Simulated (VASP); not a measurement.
Co: workfunction calculation (part 1 of 3)

- system: Co (slab, 7 atoms in the cell)
- method: Kohn-Sham DFT of a periodic cell, PBE, VASP PAW PBE potentials, recommended, spin-polarised (VASP 6.6.1)

The structure derives from an entry of the Crystallography Open Database. It belongs to a series of runs on one base structure; here: the (1 0 0) slab of Co, cut from the database cell, not relaxed.

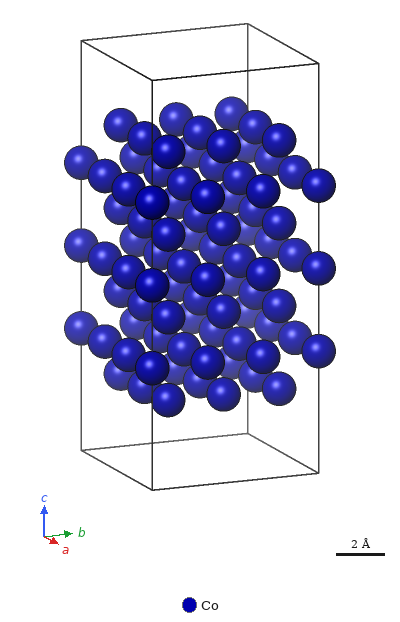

Fig. 1: The structure (spheres-only view of the 3 × 3 repeat of the cell, with the vacuum cut short, seen slightly off an axis).

## Summary

```tsv
quantity	value
outcome	converged
electrons treated	63
free energy	−46.9372 eV
Fermi energy of the self-consistent step	2.373 eV
gap on the k-point mesh	none (metallic)
net moment of the cell	12.37 μB
largest force (length of the vector)	0.772 eV/Å
hardware	1 thread of Intel Xeon (Emerald Rapids), 450 GiB of memory available, shared host
wall time	14 min
peak memory	0.41 GiB
```

## INCAR
```
SYSTEM = Co
PREC     = Accurate       ! precision mode
ENCUT    = 520            ! plane-wave cutoff, eV
EDIFF    = 1E-6           ! SCF threshold, eV
ISMEAR   = 0              ! smearing method
SIGMA    = 0.05           ! smearing width, eV
LREAL    = .False.        ! projectors in reciprocal space
LASPH    = .True.         ! aspherical terms in the spheres
NELM     = 120            ! most SCF steps
ALGO     = Normal         ! electronic algorithm
ISIF     = 2              ! what is computed and relaxed
LWAVE    = .False.        ! write WAVECAR
LCHARG   = .True.         ! write CHGCAR
ISPIN    = 2              ! spin polarisation
MAGMOM   = 2 2 2 2 2 2 2  ! initial moments
LORBIT   = 11             ! projections on sites
LMAXMIX  = 4              ! l up to which the mixer works
LDIPOL   = .True.       
IDIPOL   = 3            
DIPOL    = 0.5 0.5 0.500
GGA      = PE             ! functional
LELF     = .True.         ! ELF
LVHAR    = .True.       
LVACPOTAV= .True.
```

## KPOINTS
```
regular mesh
0
Gamma
  10 10 1
  0 0 0
```

## POSCAR
```
Co
1.0
    2.5395032940      0.0000000000      0.0000000000
    0.0000000000      2.5395032940      0.0000000000
    0.0000000000      0.0000000000     25.7742000000
Co
7
Direct
    0.5000000000      0.5000000000      0.2909886631
    0.0000000000      0.0000000000      0.3606591087
    0.5000000000      0.5000000000      0.4303295544
    0.0000000000      0.0000000000      0.5000000000
    0.5000000000      0.5000000000      0.5696704456
    0.0000000000      0.0000000000      0.6393408913
    0.5000000000      0.5000000000      0.7090113369
```

Command:
```bash
cat potpaw_PBE.64/Co/POTCAR > POTCAR
mpirun -np 1 vasp_std > vasp.out
```

## OSZICAR
```
N       E                     dE             d eps       ncg     rms          rms(c)
DAV:   1     0.475261508187E+03    0.47526E+03   -0.27737E+04  3696   0.158E+03
DAV:   2    -0.160376773971E+02   -0.49130E+03   -0.46666E+03  3696   0.341E+02
DAV:   3    -0.530141173014E+02   -0.36976E+02   -0.33442E+02  3988   0.131E+02
DAV:   4    -0.540126550555E+02   -0.99854E+00   -0.97964E+00  3924   0.233E+01
DAV:   5    -0.540397447514E+02   -0.27090E-01   -0.27062E-01  5048   0.256E+00    0.261E+01
DAV:   6    -0.742091786261E+02   -0.20169E+02   -0.13559E+02  4528   0.171E+02    0.579E+01
DAV:   7    -0.641257200297E+02    0.10083E+02   -0.14775E+02  4652   0.131E+02    0.481E+01
DAV:   8    -0.537026075800E+02    0.10423E+02   -0.57424E+01  5060   0.970E+01    0.383E+01
DAV:   9    -0.472111879331E+02    0.64914E+01   -0.23811E+01  5128   0.837E+01    0.269E+01
DAV:  10    -0.487270047743E+02   -0.15158E+01   -0.24295E+01  4664   0.581E+01    0.222E+01
DAV:  11    -0.462367527186E+02    0.24903E+01   -0.77705E+00  4716   0.453E+01    0.906E+00
DAV:  12    -0.465968207179E+02   -0.36007E+00   -0.21429E+00  4272   0.168E+01    0.676E+00
DAV:  13    -0.468183501514E+02   -0.22153E+00   -0.70970E-01  4792   0.945E+00    0.660E+00
DAV:  14    -0.467679030023E+02    0.50447E-01   -0.58831E-01  4056   0.112E+01    0.453E+00
DAV:  15    -0.467451769308E+02    0.22726E-01   -0.23968E-01  5108   0.871E+00    0.226E+00
DAV:  16    -0.467912756522E+02   -0.46099E-01   -0.30590E-01  5120   0.705E+00    0.252E+00
DAV:  17    -0.467905722456E+02    0.70341E-03   -0.31891E-02  4432   0.247E+00    0.211E+00
DAV:  18    -0.467863216129E+02    0.42506E-02   -0.38900E-02  4832   0.274E+00    0.962E-01
DAV:  19    -0.468269122486E+02   -0.40591E-01   -0.23491E-02  4932   0.199E+00    0.129E+00
DAV:  20    -0.468407044094E+02   -0.13792E-01   -0.91155E-03  4140   0.181E+00    0.720E-01
DAV:  21    -0.468564505245E+02   -0.15746E-01   -0.61993E-03  4872   0.719E-01    0.631E-01
DAV:  22    -0.468754516714E+02   -0.19001E-01   -0.43648E-03  3904   0.746E-01    0.448E-01
DAV:  23    -0.468922399779E+02   -0.16788E-01   -0.11897E-02  4304   0.957E-01    0.405E-01
DAV:  24    -0.468990913507E+02   -0.68514E-02   -0.47511E-03  3796   0.462E-01    0.277E-01
DAV:  25    -0.468960081830E+02    0.30832E-02   -0.12746E-03  3960   0.202E-01    0.176E-01
DAV:  26    -0.469012475488E+02   -0.52394E-02   -0.48188E-04  4452   0.221E-01    0.121E-01
DAV:  27    -0.469080618272E+02   -0.68143E-02   -0.47544E-04  3916   0.105E-01    0.985E-02
DAV:  28    -0.469158401636E+02   -0.77783E-02   -0.37836E-04  4272   0.159E-01    0.354E-02
DAV:  29    -0.469258398306E+02   -0.99997E-02   -0.31291E-04  3996   0.772E-02    0.285E-02
DAV:  30    -0.469300705989E+02   -0.42308E-02   -0.73231E-05  3768   0.363E-02    0.265E-02
DAV:  31    -0.469352069949E+02   -0.51364E-02   -0.18889E-04  3868   0.610E-02    0.425E-02
DAV:  32    -0.469364719553E+02   -0.12650E-02   -0.47063E-05  3768   0.322E-02    0.322E-02
DAV:  33    -0.469369811700E+02   -0.50921E-03   -0.28100E-05  3464   0.376E-02    0.137E-02
DAV:  34    -0.469371300160E+02   -0.14885E-03   -0.68442E-06  2916   0.221E-02    0.962E-03
DAV:  35    -0.469371889423E+02   -0.58926E-04   -0.38004E-06  2952   0.103E-02    0.921E-03
DAV:  36    -0.469372122984E+02   -0.23356E-04   -0.29149E-06  2720   0.157E-02    0.690E-03
DAV:  37    -0.469372187809E+02   -0.64826E-05   -0.86874E-07  2452   0.899E-03    0.607E-03
DAV:  38    -0.469372190895E+02   -0.30856E-06   -0.14352E-07  2080   0.292E-03
   1 F= -.46937219E+02 E0= -.46931227E+02  d E =-.119840E-01  mag=    12.3674
```

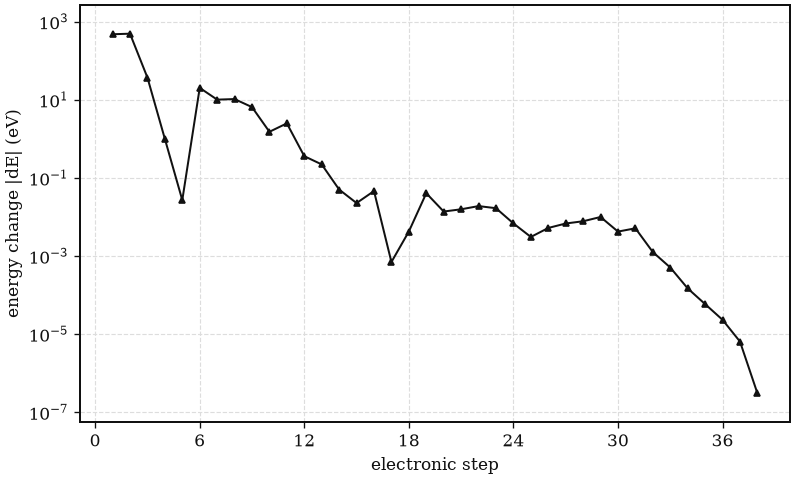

Fig. 2: Convergence of the self-consistent field: energy change |dE| against the electronic step. It takes 38 electronic steps. The density is held fixed in the first few steps, and dE rises again when its update begins.

## Parts of OUTCAR
```
SYSTEM = Co
   PREC = Accurate
   ENCUT = 520
   EDIFF = 1E-6
   ISMEAR = 0
   LREAL = .False.
   LASPH = .True.
   NELM = 120
   ISIF = 2
   ISPIN = 2
   LORBIT = 11
   GGA = PE

 ion  position               nearest neighbor table
   1  0.500  0.500  0.291-   2 2.54   2 2.54   2 2.54   2 2.54
   2  0.000  0.000  0.361-   1 2.54   1 2.54   1 2.54   1 2.54   3 2.54   3 2.54   3 2.54   3 2.54

   3  0.500  0.500  0.430-   4 2.54   4 2.54   4 2.54   4 2.54   2 2.54   2 2.54   2 2.54   2 2.54

   4  0.000  0.000  0.500-   3 2.54   5 2.54   3 2.54   5 2.54   3 2.54   5 2.54   3 2.54   5 2.54

   5  0.500  0.500  0.570-   4 2.54   4 2.54   4 2.54   4 2.54   6 2.54   6 2.54   6 2.54   6 2.54

   6  0.000  0.000  0.639-   7 2.54   7 2.54   7 2.54   7 2.54   5 2.54   5 2.54   5 2.54   5 2.54

   7  0.500  0.500  0.709-   6 2.54   6 2.54   6 2.54   6 2.54

  LATTYP: Found a simple tetragonal cell.
 ALAT       =     2.5395032940
 C/A-ratio  =    10.1493075677

  Lattice vectors:

 A1 = (   2.5395032940,   0.0000000000,   0.0000000000)
 A2 = (   0.0000000000,   2.5395032940,   0.0000000000)
 A3 = (   0.0000000000,   0.0000000000,  25.7742000000)

Analysis of symmetry for initial positions (statically):
=====================================================================
 Subroutine PRICEL returns:
 Original cell was already a primitive cell.

 Routine SETGRP: Setting up the symmetry group for a
 simple tetragonal supercell.

 Subroutine GETGRP returns: Found 16 space group operations
 (whereof 16 operations were pure point group operations)
 out of a pool of 16 trial point group operations.

The static configuration has the point symmetry D_4h.

Analysis of symmetry for dynamics (positions and initial velocities):
=====================================================================
 Subroutine PRICEL returns:
 Original cell was already a primitive cell.

 Routine SETGRP: Setting up the symmetry group for a
 simple tetragonal supercell.

 Subroutine GETGRP returns: Found 16 space group operations
 (whereof 16 operations were pure point group operations)
 out of a pool of 16 trial point group operations.

The dynamic configuration has the point symmetry D_4h.

Analysis of structural, dynamic, and magnetic symmetry:
=====================================================================
 Subroutine PRICEL returns:
 Original cell was already a primitive cell.

 Routine SETGRP: Setting up the symmetry group for a
 simple tetragonal supercell.

 Subroutine GETGRP returns: Found 16 space group operations
 (whereof 16 operations were pure point group operations)
 out of a pool of 16 trial point group operations.

The overall configuration has the point symmetry D_4h.

 Subroutine INISYM returns: Found 16 space group operations
 (whereof 16 operations are pure point group operations),
 and found     1 'primitive' translations

----------------------------------------------------------------------------------------

                                     Primitive cell

  volume of cell :     166.2198

  direct lattice vectors                    reciprocal lattice vectors
     2.539503294  0.000000000  0.000000000     0.393777792  0.000000000  0.000000000
     0.000000000  2.539503294  0.000000000     0.000000000  0.393777792  0.000000000
     0.000000000  0.000000000 25.774200000     0.000000000  0.000000000  0.038798488

  length of vectors
     2.539503294  2.539503294 25.774200000     0.393777792  0.393777792  0.038798488

  position of ions in fractional coordinates (direct lattice)
     0.500000000  0.500000000  0.290988663
     0.000000000  0.000000000  0.360659109
     0.500000000  0.500000000  0.430329554
     0.000000000  0.000000000  0.500000000
     0.500000000  0.500000000  0.569670446
     0.000000000  0.000000000  0.639340891
     0.500000000  0.500000000  0.709011337

  ion indices of the primitive-cell ions
   primitive index   ion index
                 1           1
                 2           2
                 3           3
                 4           4
                 5           5
                 6           6
                 7           7

----------------------------------------------------------------------------------------

 KPOINTS: regular mesh

Automatic generation of k-mesh.
 Grid dimensions read from file:
 generate k-points for:   10   10    1

 Generating k-lattice:

  Cartesian coordinates                     Fractional coordinates (reciprocal lattice)
     0.039377779  0.000000000  0.000000000     0.100000000  0.000000000  0.000000000
     0.000000000  0.039377779  0.000000000     0.000000000  0.100000000  0.000000000
     0.000000000  0.000000000  0.038798488     0.000000000  0.000000000  1.000000000

  Length of vectors
     0.039377779  0.039377779  0.038798488

  Shift w.r.t. Gamma in fractional coordinates (k-lattice)
     0.000000000  0.000000000  0.000000000

 Subroutine IBZKPT returns following result:
 ===========================================

 Found     21 irreducible k-points:

 Following reciprocal coordinates:
            Coordinates               Weight
  0.000000  0.000000  0.000000      1.000000
  0.100000  0.000000  0.000000      4.000000
  0.200000  0.000000  0.000000      4.000000
  0.300000  0.000000  0.000000      4.000000
  0.400000  0.000000  0.000000      4.000000
  0.500000  0.000000  0.000000      2.000000
  0.100000  0.100000  0.000000      4.000000
  0.200000  0.100000  0.000000      8.000000
  0.300000  0.100000  0.000000      8.000000
  0.400000  0.100000  0.000000      8.000000
  0.500000  0.100000  0.000000      4.000000
  0.200000  0.200000  0.000000      4.000000
  0.300000  0.200000  0.000000      8.000000
  0.400000  0.200000  0.000000      8.000000
  0.500000  0.200000  0.000000      4.000000
  0.300000  0.300000  0.000000      4.000000
  0.400000  0.300000  0.000000      8.000000
  0.500000  0.300000  0.000000      4.000000
  0.400000  0.400000  0.000000      4.000000
  0.500000  0.400000  0.000000      4.000000
  0.500000  0.500000  0.000000      1.000000
   k-points           NKPTS =     21   k-points in BZ     NKDIM =     21   number of bands    NBANDS=     44
   number of dos      NEDOS =    301   number of ions     NIONS =      7
   total plane-waves  NPLWV =  76800
   dimension x,y,z NGX =    20 NGY =   20 NGZ =  192
   dimension x,y,z NGXF=    40 NGYF=   40 NGZF=  384
   ions per type =               7
   NGX,Y,Z   is equivalent  to a cutoff of  13.09, 13.09, 12.38 a.u.
   NGXF,Y,Z  is equivalent  to a cutoff of  26.19, 26.19, 24.77 a.u.
 SYSTEM =  Co
   PREC   = accura    normal or accurate (medium, high low for compatibility)
   ISTART =      0    job   : 0-new  1-cont  2-samecut
   ICHARG =      2    charge: 1-file 2-atom 10-const
   ISPIN  =      2    spin polarized calculation?
   LNONCOLLINEAR =      F non collinear calculations
   LSORBIT =      F    spin-orbit coupling
   LASPH  =      T    aspherical Exc in radial PAW
   ENCUT  =  520.0 eV  38.22 Ry    6.18 a.u.   4.72  4.72 47.92*2*pi/ulx,y,z
   NELM   =    120;   NELMIN=  2; NELMDL= -5     # of ELM steps
   EDIFF  = 0.1E-05   stopping-criterion for ELM
   LREAL  =      F    real-space projection
   EDIFFG = 0.1E-04   stopping-criterion for IOM
   NSW    =      0    number of steps for IOM
   IBRION =     -1    ionic relax: 0-MD 1-quasi-New 2-CG
   NFREE  =      0    steps in history (QN), initial steepest desc. (CG)
   ISIF   =      2    stress and relaxation
   ISYM   =      2    0-nonsym 1-usesym 2-fastsym
   POTIM  = 0.5000    time-step for ionic-motion
   TEBEG  =    0.0;   TEEND  =   0.0 temperature during run
   PSTRESS=    0.0 pullay stress
   NELECT =      63.0000    total number of electrons
   NUPDOWN=      -1.0000    fix difference up-down
   EMIN   =  10.00;   EMAX   =-10.00  energy-range for DOS
   EFERMI =   0.00;   METHOD = LEGACY
   ISMEAR =     0;   SIGMA  =   0.05  broadening in eV -4-tet -1-fermi 0-gaus
   EFERMI_NEDOS =   21; number of points for ismear=-14 and -15
   IALGO  =     38    algorithm
   IMIX   =      4    mixing-type and parameters
     AMIX     =   0.40;   BMIX     =  1.00
     AMIX_MAG =   1.60;   BMIX_MAG =  1.00
  volume/ion in A,a.u.               =      23.75       160.24
  Fermi-wavevector in a.u.,A,eV,Ry     =   1.184752  2.238857 19.097643  1.403637
  Thomas-Fermi vector in A             =   2.320960
   LORBIT       =     11    0 simple, 1 ext, 2 COOP (PROOUT), +10 PAW based schemes
   GGA     = PE    functional components
   LHFCALC =     F    Hartree Fock is set to
   AEXX    =    0.0000 exact exchange contribution
   IVDW    =     0    specifies the selected vdW correction
   LEPSILON=     F    determine dielectric tensor
   LRPA    =     F    only Hartree local field effects (RPA)
 spin polarized calculation
 Gauss-broadening in eV      SIGMA  =   0.05
  energy-cutoff  :      520.00
  volume of cell :      166.22
 maximum number of plane-waves:      4523
 NGX is ok and might be reduce to    20
   NGX =  9   NGY =  9   NGZ = 95

 number of electron      63.0000022 magnetization      12.3677740

 dipolmoment           0.000000      0.000000      0.000000 electrons x Angstroem

 Free energy of the ion-electron system (eV)
  ---------------------------------------------------
  ext. energy  EPLUGINS =         0.00000000
  ---------------------------------------------------
  free energy    TOTEN  =       -46.93721909 eV

  energy without entropy =      -46.92523511  energy(sigma->0) =      -46.93122710

 E-fermi :   2.3732     XC(G=0):  -7.1370     alpha+bet : -8.1002

 val. band max:        2.3695123555   @ k =   0.3000   0.3000   0.0000
 cond. band min:       2.3804791383   @ k =   0.2000   0.2000   0.0000
 fundamental gap:      0.0109667828
 Fermi energy:         2.3731671771

 spin component 1

 k-point     1 :       0.0000    0.0000    0.0000
  band No.  band energies     occupation
      1      -6.0764      1.00000
      2      -5.4565      1.00000
      3      -4.4800      1.00000
      4      -3.3860      1.00000
      5      -2.6647      1.00000
      6      -2.5758      1.00000
      7      -2.5175      1.00000
      8      -1.9909      1.00000
      9      -1.7951      1.00000
     10      -1.4818      1.00000
     11      -1.1350      1.00000
     12      -0.7904      1.00000
     13      -0.5340      1.00000
     14      -0.3697      1.00000
     15      -0.2275      1.00000
     16      -0.2275      1.00000
     17      -0.0776      1.00000
     18      -0.0400      1.00000
     19      -0.0400      1.00000
     20      -0.0129      1.00000
     21       0.2659      1.00000
     22       0.2659      1.00000
     23       0.3110      1.00000
     24       0.4746      1.00000
     25       0.5534      1.00000
     26       0.6106      1.00000
     27       0.6351      1.00000
     28       0.6351      1.00000
     29       0.6617      1.00000
     30       0.7777      1.00000
     31       0.8878      1.00000
     32       1.0295      1.00000
     33       1.0295      1.00000
     34       1.0590      1.00000
     35       1.1668      1.00000
     36       1.2739      1.00000
     37       1.3687      1.00000
     38       1.3687      1.00000
     39       1.6068      1.00000
     40       1.6068      1.00000
     41       1.7567      1.00000
     42       3.0994      0.00000
     43       4.1762      0.00000

 k-point     2 :       0.1000    0.0000    0.0000
  band No.  band energies     occupation
      1      -5.8278      1.00000
      2      -5.2178      1.00000
      3      -4.2587      1.00000
      4      -3.1895      1.00000
      5      -2.5109      1.00000
      6      -2.4265      1.00000
      7      -2.3706      1.00000
      8      -1.9043      1.00000
      9      -1.7175      1.00000
     10      -1.4171      1.00000
     11      -1.0860      1.00000
     12      -0.7593      1.00000
     13      -0.5144      1.00000
     14      -0.3251      1.00000
     15      -0.2961      1.00000
     16      -0.1881      1.00000
     17      -0.1804      1.00000
     18      -0.1726      1.00000
     19      -0.0403      1.00000
     20       0.0508      1.00000
     21       0.1480      1.00000
     22       0.1981      1.00000
     23       0.2172      1.00000
     24       0.4539      1.00000
     25       0.4693      1.00000
     26       0.5443      1.00000
     27       0.5882      1.00000
     28       0.6127      1.00000
     29       0.7246      1.00000
     30       0.7628      1.00000
     31       0.7897      1.00000
     32       0.8518      1.00000
     33       0.9611      1.00000
     34       1.0688      1.00000
     35       1.1347      1.00000
     36       1.1644      1.00000
     37       1.2544      1.00000
     38       1.3342      1.00000
     39       1.4406      1.00000
     40       1.5886      1.00000
     41       2.3627      0.61669
     42       3.6516      0.00000
     43       4.7919      0.00000
```
